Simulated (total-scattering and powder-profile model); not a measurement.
# Peak widths in the powder pattern of Cs₂MnF₆: size and strain

Cs₂MnF₆ in the cubic space group Fm3̄m, a = 8.908 Å (computed by DFT). The lines were simulated for Cu Kα₁ radiation with everything equal but the crystallites: large ones, ones of 100 nm and 20 nm, and ones with a microstrain of 0.4 %. The left panel shows the shape that the simulation gives one line, without its neighbours; the right one shows the widths of all lines.

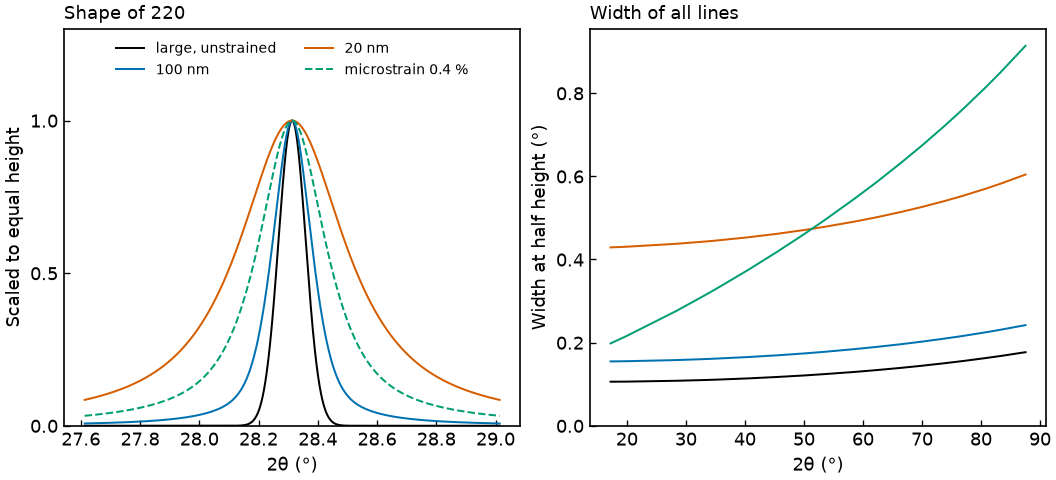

(220) at 28.3° is 0.108° wide for large, unstrained crystallites, which is the instrument's share, and 0.438° for crystallites of 20 nm. Scherrer's formula D = 0.9λ/(β cos θ), with the difference of 0.329° as β, gives 25 nm against the 20 nm put in; the two widths don't simply add, since the instrument's part is Gaussian and that of the size Lorentzian. Microstrain, a spread of the lattice constants, broadens lines by 4ε tan θ and so acts most at high angles (0.198° to 0.914° wide over this range at 0.4 %), while the size broadens them by 1/cos θ, nearly evenly at low angles. That difference tells the two apart. Whether Cs₂MnF₆ takes this structure at room conditions isn't tested here.
